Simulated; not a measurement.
# O vacancy in B₂O₃: how the atoms around it move

An O vacancy in B₂O₃, a crystal with space group Cmc2₁: charge state +2, in a supercell of 79 atoms. The atoms were relaxed with PBEsol.

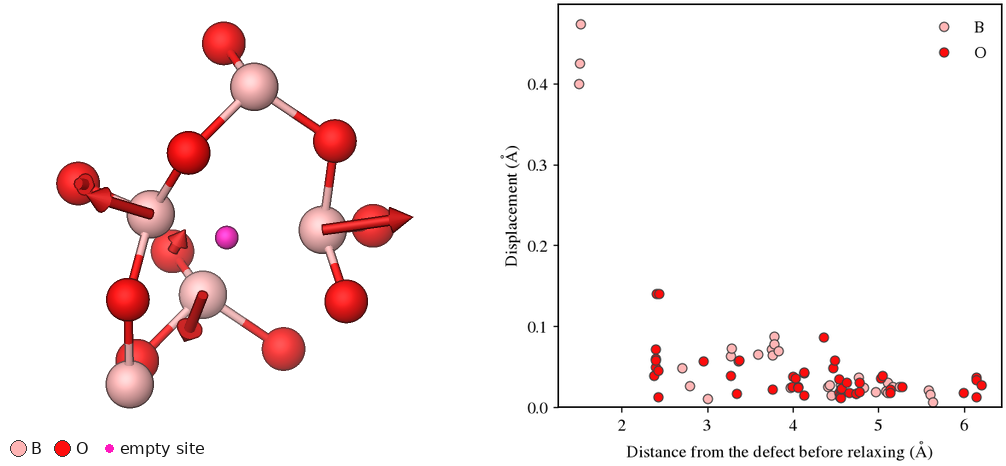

Left: the surroundings of the defect before relaxing, with arrows 3 times as long as the displacements. Right: how far each atom moves.

The nearest neighbours of the empty site are three B. Their distance from it grows from 1.51 to 1.94 Å on average. The largest displacement is 0.47 Å; beyond 4.1 Å, half the shortest distance between a defect and its periodic image, no atom moves by more than 0.09 Å.

Cost of the run (relaxation of atoms, PBEsol, B32O47, 79 atoms, charge +2, k-mesh 1×1×1, cutoff 420 eV): 86 s of wall time on 2 threads of Arm Neoverse V2, shared host.
